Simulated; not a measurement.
## Run report: Ta$_{6}$O, geometry relaxation (part 1 of 2)

Ta$_{6}$O (slab, 7 atoms in the cell), computed with DFT PBE, scalar-relativistic, plane waves, PAW, PAW set soft_1, no spin polarisation.

The structure derives from an entry of the Crystallography Open Database. The input holds or restrains some coordinates. Forces given for the steps count only the free coordinates.

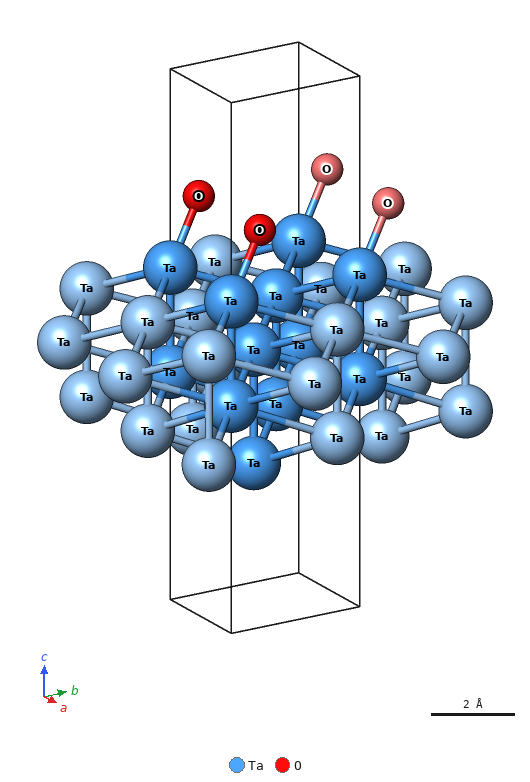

Figure 1. The starting structure (ball-and-stick view of the cell of the calculation, with the vacuum cut short, seen slightly off an axis; neighbours outside the cell are drawn fainter). An atom can appear more than once, as a periodic image. Near neighbours in the periodic cell (some may lie outside the picture): Ta has 4 Ta at 2.80 to 2.87 Å; Ta has 7 Ta at 2.57 to 2.87 Å; Ta has 1 O at 1.93 Å and 4 Ta at 2.57 to 2.84 Å; O has 1 Ta at 1.93 Å.

**Summary**

```csv
quantity,value
outcome,converged under the restraints of the input
electrons treated,84
free energy,−60160.3670 eV
"work function, top face",6.50 eV
"work function, bottom face",3.52 eV
Fermi energy,2.010 eV
gap on the k-point mesh,none (metallic)
final volume,381.36 Å³
work function (upper face),6.50 eV
"largest force (length of the vector) at the end, held atoms and coordinates included",3.381 eV/Å
hardware,"1 thread of Arm Neoverse V2, 24 GiB of memory available, shared host"
wall time,2.1 min
peak memory,0.66 GiB
```

**Remarks**

Spin–orbit coupling is left out, which matters for Ta.

**The input**
```yaml
crystal:
  lattice:
    - [4.6937283341, 0.0, 0.0]
    - [-2.346864167, 4.0648879758, 0.0]
    - [0.0, 0.0, 19.9881921123]
  atoms:
    - { symbol: Ta, position: [0.6666666667, 0.3333333333, 0.2001181486] }
    - { symbol: Ta, position: [0.3333333333, 0.6666666667, 0.2480516124] }
    - { symbol: Ta, position: [0.0, 0.0, 0.2959850763] }
    - { symbol: Ta, position: [0.6666666667, 0.3333333333, 0.3401842451] }
    - { symbol: Ta, position: [0.3333333333, 0.6666666667, 0.3819724402] }
    - { symbol: Ta, position: [0.0, 0.0, 0.4246603227] }
    - { symbol: O, position: [0.0, 0.2222222222, 0.5057081729] }
basis:
  ecutwfc: 420
kpoints:
  mp_grid: { grid: [6, 6, 1] }
hamiltonian:
  xc: pbe
  pseudopotentials: { kind: paw, paw: { folder: soft_1 } }
scf:
  occupations: { method: gaussian, width: 0.1 }
output:
  forces: true
  eigenvalues: true
relax:
  adjacent_minimum: "off"
  f_tol: 0.025
  max_steps: 16
  constraints: [{ sites: [0, 1, 2, 3, 4, 5] }, { sites: [6], fix: xy }]
efield:
  axis: 3
  dipole_correction: true
  ramp_width: 0.04
```

Launched with:
```bash
dft run input.yaml --threads 1 --pin off --max-ram 3072MiB --backend cpu --events-out ev --progress --plain --runs-dir out
```

**Output**
```
Engine: dft, aarch64-unknown-linux-gnu
Pseudopotentials: kind: paw
Pseudopotential: Ta, paw, valence charge 13, recommended cutoff 420 eV (normal), [file]
Pseudopotential: O, paw, valence charge 6, recommended cutoff 420 eV (normal), [file]
Functional definition: PBE
  parameter kappa = 0.804
  parameter beta = 0.06672455060314922
  exchange = pbe_x(kappa = kappa, mu = beta*pi^2/3)
  correlation = pbe_c(beta = beta)
Crystal: 7 atoms, lattice volume = 381.364 Å³
Basis set: ecut = 420 eV, 7417 PW (Γ), exchange–correlation on 64×64×270 points (8 copies of the dense FFT grid, shifted against one another)
Bands: 51, of which v1, the nominal top of the filled ones, is band 42 counted from 1 (41 counted from 0)
Symmetry: 1 space group operations
Space group: P1 (ITA 1), of the structure as read, at distance tolerance 7.3e-5 Å
k-points: 20 of 36 (time reversal used)
Non-local potential: Ta, projectors of the file, l = 0: 3, l = 1: 2, l = 2: 2, l = 3: 1
Non-local potential: O, projectors of the file, l = 0: 2, l = 1: 2, l = 2: 1
PAW form: soft (Blöchl's): semilocal exchange-correlation on the pseudo side does not see the compensation charge
PAW one-centre angular grid: Ta, 590 points (default); XC on 64 Gauss nodes
PAW one-centre angular grid: O, 110 points (default); XC on 64 Gauss nodes
Initial density: superposition of atomic densities (neutral atoms: chi_scale 0, normalization atom)
Initial wavefunctions: pseudopotential atomic-orbital guess
Functional: x = pbe(κ = 0.804, μ = 0.2195149727645171), c = pbe(β = 0.06672455060314922)
SCF iter   1: F=—  HF=-60166.932660 eV  |F-HF|=—  |Δ(HF+E_count)|=         —  Δρ=5.92e-2  dr2=6.29e1  ethr=3.10e-3  p=-0.000 e·Å  D=-1.48e-6 V/Å  ΔV_dip=0.00 eV  dr2_dipole=1.55e1  V_vac-E_F(+/−)=7.16/7.16 eV  ⟨swp⟩=9.9  Hψ=5260  notcnv=0
efield: sawtooth ramp at fractional position 0.8329 (placed from the atoms, in the widest stretch of the axis that holds none; the zero of the levels goes with the place), width 0.0400; the density the first Hamiltonian is built on has a dipole p = -0.000 e·Å; the dipole correction subtracts the counter field D = -1.48e-6 V/Å, which shifts the + side's vacuum level by +0.00 eV against the − side's; the planar-averaged density in the ramp window peaks in size at 2.1e-6 e/Å³
preconditioner: auto → LDOS  [metal: Δε(μ)=0.060 eV  Ē_g=4.484 eV  σ=0.100 eV  W_gap=0.31  n_scr=66 (ndim 8)  ℏωp=11.1 eV  f_vac=0.567  D(μ)=7.25/eV (n_scr^D=52)  β→1.0]
SCF iter   2: F=—  HF=-60165.891186 eV  |F-HF|=—  |Δ(HF+E_count)|=    1.04e0  Δρ=8.21e-2  dr2=1.21e2  ethr=3.10e-3  p=-0.671 e·Å  D=-3.18e-1 V/Å  ΔV_dip=6.36 eV  dr2_dipole=4.83e1  V_vac-E_F(+/−)=6.94/0.58 eV  ⟨swp⟩=8.2  Hψ=3739  notcnv=0  defer=51
SCF iter   3: F=—  HF=-60160.045960 eV  |F-HF|=—  |Δ(HF+E_count)|=    5.85e0  Δρ=1.13e-2  dr2=5.85e-1  ethr=3.10e-3  p=-0.314 e·Å  D=-1.49e-1 V/Å  ΔV_dip=2.98 eV  dr2_dipole=8.44e-3  V_vac-E_F(+/−)=7.02/4.04 eV  ⟨swp⟩=6.3  Hψ=2922  notcnv=0  defer=44
SCF iter   4: F=—  HF=-60159.991496 eV  |F-HF|=—  |Δ(HF+E_count)|=   5.45e-2  Δρ=4.31e-3  dr2=1.94e-1  ethr=6.97e-4  p=-0.366 e·Å  D=-1.74e-1 V/Å  ΔV_dip=3.47 eV  dr2_dipole=9.89e-5  V_vac-E_F(+/−)=7.28/3.81 eV  ⟨swp⟩=3.6  Hψ=2307  notcnv=0  defer=41
SCF iter   5: F=—  HF=-60159.986862 eV  |F-HF|=—  |Δ(HF+E_count)|=   4.63e-3  Δρ=2.60e-3  dr2=1.99e-1  ethr=2.31e-4  p=-0.409 e·Å  D=-1.94e-1 V/Å  ΔV_dip=3.88 eV  dr2_dipole=8.05e-2  V_vac-E_F(+/−)=7.34/3.46 eV  ⟨swp⟩=2.2  Hψ=1521  notcnv=0  defer=41
SCF iter   6: F=—  HF=-60159.983543 eV  |F-HF|=—  |Δ(HF+E_count)|=   3.32e-3  Δρ=1.26e-3  dr2=3.78e-2  ethr=2.31e-4  p=-0.407 e·Å  D=-1.93e-1 V/Å  ΔV_dip=3.86 eV  dr2_dipole=1.75e-2  V_vac-E_F(+/−)=7.33/3.47 eV  ⟨swp⟩=1.3  Hψ=1026  notcnv=0  defer=39
SCF iter   7: F=—  HF=-60159.982901 eV  |F-HF|=—  |Δ(HF+E_count)|=   6.42e-4  Δρ=3.55e-4  dr2=1.93e-3  ethr=4.50e-5  p=-0.402 e·Å  D=-1.91e-1 V/Å  ΔV_dip=3.81 eV  dr2_dipole=9.46e-4  V_vac-E_F(+/−)=7.31/3.49 eV  ⟨swp⟩=1.3  Hψ=1031  notcnv=0  defer=39
SCF iter   8: F=—  HF=-60159.983307 eV  |F-HF|=—  |Δ(HF+E_count)|=   4.06e-4  Δρ=1.12e-4  dr2=1.40e-4  ethr=2.30e-6  p=-0.399 e·Å  D=-1.89e-1 V/Å  ΔV_dip=3.79 eV  dr2_dipole=4.89e-5  V_vac-E_F(+/−)=7.29/3.51 eV  ⟨swp⟩=2.0  Hψ=1328  notcnv=0  defer=39
SCF iter   9: F=—  HF=-60159.983326 eV  |F-HF|=—  |Δ(HF+E_count)|=   1.86e-5  Δρ=5.32e-5  dr2=4.17e-5  ethr=1.66e-7  p=-0.398 e·Å  D=-1.89e-1 V/Å  ΔV_dip=3.77 eV  dr2_dipole=1.59e-5  V_vac-E_F(+/−)=7.29/3.51 eV  ⟨swp⟩=2.4  Hψ=1399  notcnv=0  defer=39
SCF iter  10: F=-60159.983323 eV  HF=-60159.983324 eV  |F-HF|=9.12e-7  |Δ(HF+E_count)|=   2.03e-6  Δρ=1.56e-5  dr2=1.74e-6  ethr=1.86e-8  p=-0.397 e·Å  D=-1.89e-1 V/Å  ΔV_dip=3.77 eV  dr2_dipole=3.88e-7  V_vac-E_F(+/−)=7.29/3.52 eV  ⟨swp⟩=21.4  Hψ=5855  notcnv=0
SCF 1 converged in 10 iterations: F = -60159.983323 eV  dr2 = 1.74e-6
  greatest PAW one-centre occupation: 0.999 electrons in one spin orbital (limit 2), on the Ta atom at site 5 (counted from 0), in its partial waves of l = 0
relax step   1: F+E_penalty+E_count = -60159.98332267 eV  Δ(F+E_penalty+E_count) = +0.000e0 eV  max|allowed force component| = 3.645e0 eV/Å  Δτ_max = 0.0000 Å  (10 SCF iters, dr2 threshold 1.56e-5 eV, accepted)
Initial density: handed on by an earlier stage of this run
Initial wavefunctions: those handed on with the density
iter 1 solved again at ethr=2.68e-4 eV; its pass at ethr=3.10e-3 eV (dr2=2.25e-1 eV) is discarded
SCF iter   1: F=—  HF=-60160.425950 eV  |F-HF|=—  |Δ(HF+E_count)|=         —  Δρ=7.30e-3  dr2=1.99e-1  ethr=2.68e-4  p=-0.397 e·Å  D=-1.89e-1 V/Å  ΔV_dip=3.77 eV  dr2_dipole=4.89e-2  V_vac-E_F(+/−)=7.27/3.50 eV  ⟨swp⟩=2.0  Hψ=3463  notcnv=0  defer=37
efield: sawtooth ramp at fractional position 0.8329 (handed on by an earlier solve), width 0.0400; the density the first Hamiltonian is built on has a dipole p = -0.397 e·Å; the dipole correction subtracts the counter field D = -1.89e-1 V/Å, which shifts the + side's vacuum level by +3.77 eV against the − side's; the planar-averaged density in the ramp window peaks in size at 3.9e-6 e/Å³
preconditioner: auto → LDOS  [metal: Δε(μ)=0.015 eV  Ē_g=4.517 eV  σ=0.100 eV  W_gap=0.08  n_scr=66 (ndim 8)  ℏωp=11.4 eV  f_vac=0.584  D(μ)=10.10/eV (n_scr^D=66)  β→1.0]
SCF iter   2: F=—  HF=-60160.374655 eV  |F-HF|=—  |Δ(HF+E_count)|=   5.13e-2  Δρ=2.69e-3  dr2=3.21e-2  ethr=2.37e-4  p=-0.309 e·Å  D=-1.46e-1 V/Å  ΔV_dip=2.93 eV  dr2_dipole=4.35e-4  V_vac-E_F(+/−)=6.44/3.51 eV  ⟨swp⟩=3.1  Hψ=1729  notcnv=0  defer=37
SCF iter   3: F=—  HF=-60160.367808 eV  |F-HF|=—  |Δ(HF+E_count)|=   6.85e-3  Δρ=7.23e-4  dr2=3.89e-3  ethr=3.82e-5  p=-0.321 e·Å  D=-1.52e-1 V/Å  ΔV_dip=3.04 eV  dr2_dipole=1.31e-4  V_vac-E_F(+/−)=6.56/3.52 eV  ⟨swp⟩=2.8  Hψ=1927  notcnv=0  defer=37
SCF iter   4: F=—  HF=-60160.366974 eV  |F-HF|=—  |Δ(HF+E_count)|=   8.34e-4  Δρ=1.59e-4  dr2=1.93e-4  ethr=4.63e-6  p=-0.317 e·Å  D=-1.51e-1 V/Å  ΔV_dip=3.01 eV  dr2_dipole=8.21e-6  V_vac-E_F(+/−)=6.53/3.52 eV  ⟨swp⟩=2.9  Hψ=1897  notcnv=0  defer=37
SCF iter   5: F=-60160.366923 eV  HF=-60160.366945 eV  |F-HF|=2.18e-5  |Δ(HF+E_count)|=   2.88e-5  Δρ=5.56e-5  dr2=4.08e-5  ethr=1.19e-7  p=-0.316 e·Å  D=-1.50e-1 V/Å  ΔV_dip=3.00 eV  dr2_dipole=3.18e-7  V_vac-E_F(+/−)=6.52/3.52 eV  ⟨swp⟩=15.6  Hψ=5563  notcnv=0
SCF 2 converged in 5 iterations: F = -60160.366923 eV  dr2 = 4.08e-5
relax step   2: F+E_penalty+E_count = -60160.36692333 eV  Δ(F+E_penalty+E_count) = -3.836e-1 eV  max|allowed force component| = 5.682e-2 eV/Å  Δτ_max = 0.1853 Å  (5 SCF iters, dr2 threshold 1.00e-4 eV, accepted)
iter 1 solved again at ethr=4.84e-8 eV; its pass at ethr=3.10e-3 eV (dr2=4.07e-5 eV) is discarded
SCF iter   1: F=—  HF=-60160.366940 eV  |F-HF|=—  |Δ(HF+E_count)|=         —  Δρ=5.56e-5  dr2=4.07e-5  ethr=4.84e-8  p=-0.316 e·Å  D=-1.50e-1 V/Å  ΔV_dip=3.00 eV  dr2_dipole=3.19e-7  V_vac-E_F(+/−)=6.52/3.52 eV  ⟨swp⟩=1.0  Hψ=2520  notcnv=0
efield: sawtooth ramp at fractional position 0.8329 (handed on by an earlier solve), width 0.0400; the density the first Hamiltonian is built on has a dipole p = -0.316 e·Å; the dipole correction subtracts the counter field D = -1.50e-1 V/Å, which shifts the + side's vacuum level by +3.00 eV against the − side's; the planar-averaged density in the ramp window peaks in size at 3.9e-6 e/Å³
preconditioner: auto → LDOS  [metal: Δε(μ)=0.015 eV  Ē_g=4.519 eV  σ=0.100 eV  W_gap=0.08  n_scr=66 (ndim 8)  ℏωp=11.4 eV  f_vac=0.585  D(μ)=10.24/eV (n_scr^D=68)  β→1.0]
SCF iter   2: F=—  HF=-60160.366952 eV  |F-HF|=—  |Δ(HF+E_count)|=   1.22e-5  Δρ=2.81e-5  dr2=8.60e-6  ethr=4.84e-8  p=-0.316 e·Å  D=-1.50e-1 V/Å  ΔV_dip=2.99 eV  dr2_dipole=2.39e-7  V_vac-E_F(+/−)=6.51/3.52 eV  ⟨swp⟩=2.0  Hψ=1310  notcnv=0
SCF iter   3: F=—  HF=-60160.366953 eV  |F-HF|=—  |Δ(HF+E_count)|=   9.24e-7  Δρ=2.16e-5  dr2=6.16e-6  ethr=1.02e-8  p=-0.315 e·Å  D=-1.50e-1 V/Å  ΔV_dip=2.99 eV  dr2_dipole=1.79e-7  V_vac-E_F(+/−)=6.51/3.52 eV  ⟨swp⟩=2.0  Hψ=1608  notcnv=0
SCF iter   4: F=—  HF=-60160.366953 eV  |F-HF|=—  |Δ(HF+E_count)|=   3.06e-7  Δρ=2.76e-6  dr2=1.21e-7  ethr=7.34e-9  p=-0.315 e·Å  D=-1.50e-1 V/Å  ΔV_dip=2.99 eV  dr2_dipole=3.07e-8  V_vac-E_F(+/−)=6.51/3.52 eV  ⟨swp⟩=2.1  Hψ=1484  notcnv=0
SCF iter   5: F=-60160.366953 eV  HF=-60160.366953 eV  |F-HF|=2.89e-9  |Δ(HF+E_count)|=   6.25e-8  Δρ=1.28e-6  dr2=1.47e-8  ethr=1.19e-10  p=-0.315 e·Å  D=-1.50e-1 V/Å  ΔV_dip=2.99 eV  dr2_dipole=1.16e-9  V_vac-E_F(+/−)=6.51/3.52 eV  ⟨swp⟩=9.2  Hψ=4215  notcnv=0
SCF 3 converged in 5 iterations: F = -60160.366953 eV  dr2 = 1.47e-8
relax step   3: F+E_penalty+E_count = -60160.36695271 eV  Δ(F+E_penalty+E_count) = -2.938e-5 eV  max|allowed force component| = 5.293e-2 eV/Å  Δτ_max = 0.0000 Å  (5 SCF iters, accepted)
SCF iter   1: F=—  HF=-60160.366726 eV  |F-HF|=—  |Δ(HF+E_count)|=         —  Δρ=9.45e-5  dr2=5.07e-5  ethr=3.39e-7  p=-0.315 e·Å  D=-1.50e-1 V/Å  ΔV_dip=2.99 eV  dr2_dipole=1.54e-5  V_vac-E_F(+/−)=6.51/3.52 eV  ⟨swp⟩=2.2  Hψ=2072  notcnv=0
efield: sawtooth ramp at fractional position 0.8329 (handed on by an earlier solve), width 0.0400; the density the first Hamiltonian is built on has a dipole p = -0.315 e·Å; the dipole correction subtracts the counter field D = -1.50e-1 V/Å, which shifts the + side's vacuum level by +2.99 eV against the − side's; the planar-averaged density in the ramp window peaks in size at 3.9e-6 e/Å³
preconditioner: auto → LDOS  [metal: Δε(μ)=0.015 eV  Ē_g=4.521 eV  σ=0.100 eV  W_gap=0.08  n_scr=66 (ndim 8)  ℏωp=11.4 eV  f_vac=0.585  D(μ)=10.24/eV (n_scr^D=68)  β→1.0]
SCF iter   2: F=—  HF=-60160.367004 eV  |F-HF|=—  |Δ(HF+E_count)|=   2.78e-4  Δρ=4.05e-5  dr2=8.42e-6  ethr=6.04e-8  p=-0.314 e·Å  D=-1.49e-1 V/Å  ΔV_dip=2.98 eV  dr2_dipole=1.91e-7  V_vac-E_F(+/−)=6.50/3.52 eV  ⟨swp⟩=3.0  Hψ=1586  notcnv=0
SCF iter   3: F=—  HF=-60160.367003 eV  |F-HF|=—  |Δ(HF+E_count)|=   7.11e-7  Δρ=1.24e-5  dr2=1.19e-6  ethr=1.00e-8  p=-0.314 e·Å  D=-1.49e-1 V/Å  ΔV_dip=2.98 eV  dr2_dipole=5.64e-8  V_vac-E_F(+/−)=6.50/3.52 eV  ⟨swp⟩=3.0  Hψ=1977  notcnv=0
SCF iter   4: F=-60160.367003 eV  HF=-60160.367003 eV  |F-HF|=4.16e-9  |Δ(HF+E_count)|=   6.19e-8  Δρ=3.09e-6  dr2=7.16e-8  ethr=1.19e-10  p=-0.314 e·Å  D=-1.49e-1 V/Å  ΔV_dip=2.98 eV  dr2_dipole=5.23e-9  V_vac-E_F(+/−)=6.50/3.52 eV  ⟨swp⟩=8.1  Hψ=5286  notcnv=0
SCF 4 converged in 4 iterations: F = -60160.367003 eV  dr2 = 7.16e-8
relax step   4: F+E_penalty+E_count = -60160.36700328 eV  Δ(F+E_penalty+E_count) = -5.057e-5 eV  max|allowed force component| = 6.941e-3 eV/Å  Δτ_max = 0.0022 Å  (4 SCF iters, accepted)
```
